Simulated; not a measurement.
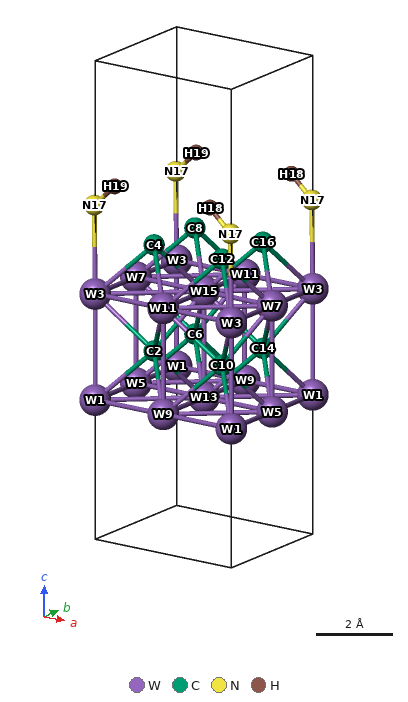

Figure 1. The starting structure (ball-and-stick view of the cell of the calculation, with the vacuum cut short, seen slightly off an axis; atoms are numbered from 1 in the order of the input). An atom can appear more than once, as a periodic image.

Geometry relaxation of W$_{8}$H$_{2}$C$_{8}$N (part 1 of 3)

- system: W$_{8}$H$_{2}$C$_{8}$N (slab, 19 atoms in the cell)
- method: DFT PBE, scalar-relativistic, plane waves, PAW, PAW set soft_1, no spin polarisation

The structure derives from an entry of the Crystallography Open Database. The input holds or restrains some coordinates. It belongs to a series of runs on one base structure; here: start relaxed. Figures and captions count atoms from 1; the log counts them from 0 in places.

**Input file**
```yaml
accuracy: low
crystal:
  lattice:
    - [5.80316, 0.0, 0.0]
    - [-2.90158, 5.025684, 0.0]
    - [0.0, 0.0, 17.258005]
  atoms:
    - { symbol: W, position: [0.0, 0.0, 0.0579441] }
    - { symbol: C, position: [0.3333333, 0.1666667, 0.1401862] }
    - { symbol: W, position: [0.0, 0.0, 0.2224284] }
    - { symbol: C, position: [0.3333333, 0.1666667, 0.3046705] }
    - { symbol: W, position: [0.0, 0.5, 0.0579441] }
    - { symbol: C, position: [0.3333333, 0.6666667, 0.1401862] }
    - { symbol: W, position: [0.0, 0.5, 0.2224284] }
    - { symbol: C, position: [0.3333333, 0.6666667, 0.3046705] }
    - { symbol: W, position: [0.5, 0.0, 0.0579441] }
    - { symbol: C, position: [0.8333333, 0.1666667, 0.1401862] }
    - { symbol: W, position: [0.5, 0.0, 0.2224284] }
    - { symbol: C, position: [0.8333333, 0.1666667, 0.3046705] }
    - { symbol: W, position: [0.5, 0.5, 0.0579441] }
    - { symbol: C, position: [0.8333333, 0.6666667, 0.1401862] }
    - { symbol: W, position: [0.5, 0.5, 0.2224284] }
    - { symbol: C, position: [0.8333333, 0.6666667, 0.3046705] }
    - { symbol: "N", position: [-0.009025, 0.0034018, 0.3597174] }
    - { symbol: H, position: [-0.1522874, -0.0081363, 0.3944839] }
    - { symbol: H, position: [0.1342374, 0.0149399, 0.3944839] }
basis:
  ecutwfc: 420.0
kpoints:
  mp_grid: { grid: [2, 2, 1] }
hamiltonian:
  xc: pbe
  pseudopotentials: { kind: paw, paw: { folder: soft_1 } }
scf:
  occupations: { method: fermi_dirac, width: 0.1 }
  lower_state_search: "off"
relax:
  f_tol: 0.08
  max_steps: 25
  adjacent_minimum: "off"
  constraints: [{ sites: [0, 4, 8, 12] }]
```

Run on 2 threads of Arm Neoverse V1, 24 GiB of memory available, shared host.

Launched with:
```bash
dft run input.yaml --threads 2 --pin off --max-ram 5120MiB --backend cpu --events-out ev --progress --plain --runs-dir out
```

**Log**
```
Engine: dft, aarch64-unknown-linux-gnu
Pseudopotentials: kind: paw
Pseudopotential: W, paw, valence charge 14, recommended cutoff 420 eV (normal), [file]
Pseudopotential: C, paw, valence charge 4, recommended cutoff 420 eV (normal), [file]
Pseudopotential: N, paw, valence charge 5, recommended cutoff 420 eV (normal), [file]
Pseudopotential: H, paw, valence charge 1, recommended cutoff 420 eV (normal), [file]
Functional definition: PBE
  parameter kappa = 0.804
  parameter beta = 0.06672455060314922
  exchange = pbe_x(kappa = kappa, mu = beta*pi^2/3)
  correlation = pbe_c(beta = beta)
Crystal: 19 atoms, lattice volume = 503.327 Å³
Basis set: ecut = 420 eV, 9873 PW (Γ), exchange–correlation on 80×80×240 points (8 copies of the dense FFT grid, shifted against one another)
Bands: 95, of which v1, the nominal top of the filled ones, is band 76 counted from 1 (75 counted from 0)
Symmetry: 1 space group operations
Space group: P1 (ITA 1), of the structure as read, at distance tolerance 8.0e-5 Å
k-points: 4
Non-local potential: W, projectors of the file, l = 0: 3, l = 1: 2, l = 2: 2, l = 3: 1
Non-local potential: C, projectors of the file, l = 0: 2, l = 1: 2, l = 2: 1
Non-local potential: N, projectors of the file, l = 0: 2, l = 1: 2, l = 2: 1
Non-local potential: H, projectors of the file, l = 0: 2, l = 1: 1
PAW form: soft (Blöchl's): semilocal exchange-correlation on the pseudo side does not see the compensation charge
PAW one-centre angular grid: W, 590 points (default); XC on 64 Gauss nodes
PAW one-centre angular grid: C, 110 points (default); XC on 64 Gauss nodes
PAW one-centre angular grid: N, 110 points (default); XC on 64 Gauss nodes
PAW one-centre angular grid: H, 110 points (default); XC on 64 Gauss nodes
Initial density: superposition of atomic densities (neutral atoms: chi_scale 0, normalization atom)
Initial wavefunctions: pseudopotential atomic-orbital guess
Functional: x = pbe(κ = 0.804, μ = 0.2195149727645171), c = pbe(β = 0.06672455060314922)
SCF iter   1: F=—  HF=-85505.407457 eV  |F-HF|=—  |Δ(HF+E_count)|=         —  Δρ=8.10e-2  dr2=1.06e2  ethr=3.10e-3  ⟨swp⟩=7.5  Hψ=1958  notcnv=0  defer=1
preconditioner: auto → LDOS  [metal: Δε(μ)=0.180 eV  Ē_g=8.326 eV  σ=0.100 eV  W_gap=0.39  n_scr=96 (ndim 8)  ℏωp=15.4 eV  f_vac=0.514  D(μ)=7.80/eV (n_scr^D=50)  β→1.0]
SCF iter   2: F=—  HF=-85510.790329 eV  |F-HF|=—  |Δ(HF+E_count)|=    5.38e0  Δρ=9.75e-2  dr2=1.09e2  ethr=3.10e-3  ⟨swp⟩=10.5  Hψ=1299  notcnv=0  defer=17
SCF iter   3: F=—  HF=-85492.706707 eV  |F-HF|=—  |Δ(HF+E_count)|=    1.81e1  Δρ=1.99e-2  dr2=2.42e0  ethr=3.10e-3  ⟨swp⟩=9.2  Hψ=1204  notcnv=0  defer=4
SCF iter   4: F=—  HF=-85492.321579 eV  |F-HF|=—  |Δ(HF+E_count)|=   3.85e-1  Δρ=4.99e-3  dr2=4.22e-1  ethr=1.60e-3  ⟨swp⟩=4.2  Hψ=698  notcnv=0  defer=7
SCF iter   5: F=—  HF=-85492.267035 eV  |F-HF|=—  |Δ(HF+E_count)|=   5.45e-2  Δρ=1.69e-3  dr2=1.69e-2  ethr=2.80e-4  ⟨swp⟩=2.0  Hψ=601  notcnv=0  defer=7
SCF iter   6: F=—  HF=-85492.266829 eV  |F-HF|=—  |Δ(HF+E_count)|=   2.07e-4  Δρ=7.50e-4  dr2=4.46e-3  ethr=1.12e-5  ⟨swp⟩=3.0  Hψ=723  notcnv=0  defer=7
SCF iter   7: F=—  HF=-85492.266961 eV  |F-HF|=—  |Δ(HF+E_count)|=   1.33e-4  Δρ=2.39e-4  dr2=3.78e-4  ethr=2.95e-6  ⟨swp⟩=2.0  Hψ=546  notcnv=0  defer=7
SCF iter   8: F=—  HF=-85492.266979 eV  |F-HF|=—  |Δ(HF+E_count)|=   1.77e-5  Δρ=1.04e-4  dr2=8.22e-5  ethr=6.62e-8  ⟨swp⟩=3.0  Hψ=1536  notcnv=0
SCF iter   9: F=-85492.266977 eV  HF=-85492.266980 eV  |F-HF|=2.37e-6  |Δ(HF+E_count)|=   5.44e-7  Δρ=4.01e-5  dr2=9.25e-6  ethr=5.44e-8  ⟨swp⟩=4.0  Hψ=1109  notcnv=0
SCF 1 converged in 9 iterations: F = -85492.266977 eV  dr2 = 9.25e-6
  greatest PAW one-centre occupation: 0.999 electrons in one spin orbital (limit 2), on the W atom at site 14 (counted from 0), in its partial waves of l = 0
relax step   1: F+E_penalty+E_count = -85492.26697737 eV  Δ(F+E_penalty+E_count) = +0.000e0 eV  max|allowed force component| = 4.672e0 eV/Å  Δτ_max = 0.0000 Å  (9 SCF iters, dr2 threshold 1.00e-4 eV, accepted)
Initial density: handed on by an earlier stage of this run
Initial wavefunctions: those handed on with the density
iter 1 solved again at ethr=1.30e-3 eV; its pass at ethr=3.10e-3 eV (dr2=1.97e0 eV) is discarded
SCF iter   1: F=—  HF=-85495.645893 eV  |F-HF|=—  |Δ(HF+E_count)|=         —  Δρ=1.66e-2  dr2=2.01e0  ethr=1.30e-3  ⟨swp⟩=1.5  Hψ=1754  notcnv=0  defer=4
preconditioner: auto → LDOS  [metal: Δε(μ)=0.127 eV  Ē_g=7.652 eV  σ=0.100 eV  W_gap=0.30  n_scr=96 (ndim 8)  ℏωp=15.4 eV  f_vac=0.536  D(μ)=6.15/eV (n_scr^D=38)  β→1.0]
SCF iter   2: F=—  HF=-85495.626874 eV  |F-HF|=—  |Δ(HF+E_count)|=   1.90e-2  Δρ=1.30e-2  dr2=2.09e0  ethr=1.30e-3  ⟨swp⟩=4.5  Hψ=707  notcnv=0  defer=4
SCF iter   3: F=—  HF=-85495.284103 eV  |F-HF|=—  |Δ(HF+E_count)|=   3.43e-1  Δρ=1.76e-3  dr2=4.32e-2  ethr=1.30e-3  ⟨swp⟩=3.0  Hψ=660  notcnv=0  defer=4
SCF iter   4: F=—  HF=-85495.281072 eV  |F-HF|=—  |Δ(HF+E_count)|=   3.03e-3  Δρ=5.27e-4  dr2=1.98e-3  ethr=2.86e-5  ⟨swp⟩=2.0  Hψ=566  notcnv=0  defer=4
SCF iter   5: F=—  HF=-85495.281097 eV  |F-HF|=—  |Δ(HF+E_count)|=   2.50e-5  Δρ=1.78e-4  dr2=2.88e-4  ethr=1.31e-6  ⟨swp⟩=3.2  Hψ=831  notcnv=0  defer=4
SCF iter   6: F=-85495.281104 eV  HF=-85495.281120 eV  |F-HF|=1.62e-5  |Δ(HF+E_count)|=   2.34e-5  Δρ=6.49e-5  dr2=3.69e-5  ethr=6.62e-8  ⟨swp⟩=3.2  Hψ=1431  notcnv=0
SCF 2 converged in 6 iterations: F = -85495.281104 eV  dr2 = 3.69e-5
relax step   2: F+E_penalty+E_count = -85495.28110405 eV  Δ(F+E_penalty+E_count) = -3.014e0 eV  max|allowed force component| = 2.970e0 eV/Å  Δτ_max = 0.1946 Å  (6 SCF iters, dr2 threshold 1.00e-4 eV, accepted)
iter 1 solved again at ethr=5.73e-4 eV; its pass at ethr=3.10e-3 eV (dr2=8.66e-1 eV) is discarded
SCF iter   1: F=—  HF=-85496.847632 eV  |F-HF|=—  |Δ(HF+E_count)|=         —  Δρ=1.28e-2  dr2=8.74e-1  ethr=5.73e-4  ⟨swp⟩=1.8  Hψ=1615  notcnv=0  defer=4
preconditioner: auto → LDOS  [metal: Δε(μ)=0.070 eV  Ē_g=7.808 eV  σ=0.100 eV  W_gap=0.17  n_scr=96 (ndim 8)  ℏωp=15.4 eV  f_vac=0.540  D(μ)=7.55/eV (n_scr^D=38)  β→1.0]
SCF iter   2: F=—  HF=-85496.822855 eV  |F-HF|=—  |Δ(HF+E_count)|=   2.48e-2  Δρ=8.15e-3  dr2=6.54e-1  ethr=5.73e-4  ⟨swp⟩=3.2  Hψ=705  notcnv=0  defer=4
SCF iter   3: F=—  HF=-85496.675588 eV  |F-HF|=—  |Δ(HF+E_count)|=   1.47e-1  Δρ=1.82e-3  dr2=4.71e-2  ethr=4.33e-4  ⟨swp⟩=2.0  Hψ=650  notcnv=0  defer=6
SCF iter   4: F=—  HF=-85496.668297 eV  |F-HF|=—  |Δ(HF+E_count)|=   7.29e-3  Δρ=4.29e-4  dr2=1.03e-3  ethr=3.12e-5  ⟨swp⟩=2.0  Hψ=593  notcnv=0  defer=6
SCF iter   5: F=—  HF=-85496.668193 eV  |F-HF|=—  |Δ(HF+E_count)|=   1.04e-4  Δρ=1.42e-4  dr2=1.64e-4  ethr=6.82e-7  ⟨swp⟩=3.2  Hψ=784  notcnv=0  defer=6
SCF iter   6: F=-85496.668194 eV  HF=-85496.668200 eV  |F-HF|=5.80e-6  |Δ(HF+E_count)|=   6.26e-6  Δρ=4.36e-5  dr2=1.72e-5  ethr=6.62e-8  ⟨swp⟩=3.0  Hψ=1394  notcnv=0
SCF 3 converged in 6 iterations: F = -85496.668194 eV  dr2 = 1.72e-5
relax step   3: F+E_penalty+E_count = -85496.66819373 eV  Δ(F+E_penalty+E_count) = -1.387e0 eV  max|allowed force component| = 3.366e0 eV/Å  Δτ_max = 0.1947 Å  (6 SCF iters, dr2 threshold 1.00e-4 eV, accepted)
iter 1 solved again at ethr=2.89e-4 eV; its pass at ethr=3.10e-3 eV (dr2=4.37e-1 eV) is discarded
SCF iter   1: F=—  HF=-85497.767917 eV  |F-HF|=—  |Δ(HF+E_count)|=         —  Δρ=1.11e-2  dr2=4.44e-1  ethr=2.89e-4  ⟨swp⟩=1.8  Hψ=1623  notcnv=0  defer=6
preconditioner: auto → LDOS  [metal: Δε(μ)=0.094 eV  Ē_g=7.919 eV  σ=0.100 eV  W_gap=0.23  n_scr=96 (ndim 8)  ℏωp=15.4 eV  f_vac=0.541  D(μ)=7.09/eV (n_scr^D=38)  β→1.0]
SCF iter   2: F=—  HF=-85497.733880 eV  |F-HF|=—  |Δ(HF+E_count)|=   3.40e-2  Δρ=6.24e-3  dr2=2.39e-1  ethr=2.89e-4  ⟨swp⟩=3.5  Hψ=855  notcnv=0  defer=6
SCF iter   3: F=—  HF=-85497.660850 eV  |F-HF|=—  |Δ(HF+E_count)|=   7.30e-2  Δρ=1.03e-3  dr2=7.73e-3  ethr=1.58e-4  ⟨swp⟩=2.8  Hψ=685  notcnv=0  defer=8
SCF iter   4: F=—  HF=-85497.660026 eV  |F-HF|=—  |Δ(HF+E_count)|=   8.23e-4  Δρ=4.28e-4  dr2=2.43e-3  ethr=5.12e-6  ⟨swp⟩=3.0  Hψ=647  notcnv=0  defer=8
SCF iter   5: F=—  HF=-85497.659661 eV  |F-HF|=—  |Δ(HF+E_count)|=   3.65e-4  Δρ=8.81e-5  dr2=3.10e-5  ethr=1.61e-6  ⟨swp⟩=2.0  Hψ=521  notcnv=0  defer=8
SCF iter   6: F=-85497.659661 eV  HF=-85497.659661 eV  |F-HF|=4.05e-7  |Δ(HF+E_count)|=   3.81e-7  Δρ=2.69e-5  dr2=4.22e-6  ethr=2.05e-8  ⟨swp⟩=5.0  Hψ=1204  notcnv=0
SCF 4 converged in 6 iterations: F = -85497.659661 eV  dr2 = 4.22e-6
  greatest PAW one-centre occupation: 0.999 electrons in one spin orbital (limit 2), on the W atom at site 10 (counted from 0), in its partial waves of l = 0
relax step   4: F+E_penalty+E_count = -85497.65966092 eV  Δ(F+E_penalty+E_count) = -9.915e-1 eV  max|allowed force component| = 1.250e0 eV/Å  Δτ_max = 0.1949 Å  (6 SCF iters, dr2 threshold 1.00e-4 eV, accepted)
iter 1 solved again at ethr=2.54e-4 eV; its pass at ethr=3.10e-3 eV (dr2=3.84e-1 eV) is discarded
SCF iter   1: F=—  HF=-85498.127253 eV  |F-HF|=—  |Δ(HF+E_count)|=         —  Δρ=1.13e-2  dr2=3.93e-1  ethr=2.54e-4  ⟨swp⟩=2.0  Hψ=1547  notcnv=0  defer=8
preconditioner: auto → LDOS  [metal: Δε(μ)=0.156 eV  Ē_g=7.960 eV  σ=0.100 eV  W_gap=0.37  n_scr=96 (ndim 8)  ℏωp=15.4 eV  f_vac=0.542  D(μ)=6.45/eV (n_scr^D=38)  β→1.0]
SCF iter   2: F=—  HF=-85498.111536 eV  |F-HF|=—  |Δ(HF+E_count)|=   1.57e-2  Δρ=5.48e-3  dr2=1.81e-1  ethr=2.54e-4  ⟨swp⟩=3.5  Hψ=830  notcnv=0  defer=8
SCF iter   3: F=—  HF=-85498.062476 eV  |F-HF|=—  |Δ(HF+E_count)|=   4.91e-2  Δρ=1.26e-3  dr2=1.08e-2  ethr=1.20e-4  ⟨swp⟩=2.8  Hψ=664  notcnv=0  defer=9
SCF iter   4: F=—  HF=-85498.060700 eV  |F-HF|=—  |Δ(HF+E_count)|=   1.78e-3  Δρ=3.20e-4  dr2=1.22e-3  ethr=7.17e-6  ⟨swp⟩=2.8  Hψ=590  notcnv=0  defer=9
SCF iter   5: F=—  HF=-85498.060502 eV  |F-HF|=—  |Δ(HF+E_count)|=   1.98e-4  Δρ=7.49e-5  dr2=5.20e-5  ethr=8.09e-7  ⟨swp⟩=2.0  Hψ=547  notcnv=0  defer=9
SCF iter   6: F=-85498.060505 eV  HF=-85498.060507 eV  |F-HF|=2.15e-6  |Δ(HF+E_count)|=   4.88e-6  Δρ=2.87e-5  dr2=7.52e-6  ethr=3.45e-8  ⟨swp⟩=4.2  Hψ=1150  notcnv=0
SCF 5 converged in 6 iterations: F = -85498.060505 eV  dr2 = 7.52e-6
relax step   5: F+E_penalty+E_count = -85498.06050494 eV  Δ(F+E_penalty+E_count) = -4.008e-1 eV  max|allowed force component| = 2.808e0 eV/Å  Δτ_max = 0.1994 Å  (6 SCF iters, dr2 threshold 1.00e-4 eV, accepted)
iter 1 solved again at ethr=1.88e-4 eV; its pass at ethr=3.10e-3 eV (dr2=2.84e-1 eV) is discarded
SCF iter   1: F=—  HF=-85498.305823 eV  |F-HF|=—  |Δ(HF+E_count)|=         —  Δρ=1.02e-2  dr2=2.88e-1  ethr=1.88e-4  ⟨swp⟩=2.0  Hψ=1539  notcnv=0  defer=8
preconditioner: auto → LDOS  [metal: Δε(μ)=0.121 eV  Ē_g=7.900 eV  σ=0.100 eV  W_gap=0.29  n_scr=96 (ndim 8)  ℏωp=15.4 eV  f_vac=0.540  D(μ)=7.33/eV (n_scr^D=38)  β→1.0]
SCF iter   2: F=—  HF=-85498.283991 eV  |F-HF|=—  |Δ(HF+E_count)|=   2.18e-2  Δρ=3.96e-3  dr2=8.03e-2  ethr=1.88e-4  ⟨swp⟩=3.0  Hψ=811  notcnv=0  defer=8
SCF iter   3: F=—  HF=-85498.255978 eV  |F-HF|=—  |Δ(HF+E_count)|=   2.80e-2  Δρ=9.32e-4  dr2=6.45e-3  ethr=5.32e-5  ⟨swp⟩=2.8  Hψ=720  notcnv=0  defer=8
SCF iter   4: F=—  HF=-85498.254598 eV  |F-HF|=—  |Δ(HF+E_count)|=   1.38e-3  Δρ=2.48e-4  dr2=5.88e-4  ethr=4.27e-6  ⟨swp⟩=3.0  Hψ=743  notcnv=0  defer=8
SCF iter   5: F=—  HF=-85498.254492 eV  |F-HF|=—  |Δ(HF+E_count)|=   1.06e-4  Δρ=5.54e-5  dr2=3.30e-5  ethr=3.90e-7  ⟨swp⟩=2.5  Hψ=687  notcnv=0  defer=8
SCF iter   6: F=-85498.254496 eV  HF=-85498.254497 eV  |F-HF|=7.95e-7  |Δ(HF+E_count)|=   5.27e-6  Δρ=2.12e-5  dr2=4.46e-6  ethr=2.18e-8  ⟨swp⟩=4.0  Hψ=1132  notcnv=0
SCF 6 converged in 6 iterations: F = -85498.254496 eV  dr2 = 4.46e-6
relax step   6: F+E_penalty+E_count = -85498.25449612 eV  Δ(F+E_penalty+E_count) = -1.940e-1 eV  max|allowed force component| = 1.403e0 eV/Å  Δτ_max = 0.2000 Å  (6 SCF iters, dr2 threshold 1.00e-4 eV, accepted)
```

The PBE relaxation behind this (19 atoms in its input) took 54 s of wall time on 2 threads of Arm Neoverse V1. The machine was shared with other jobs. The program was a development build.
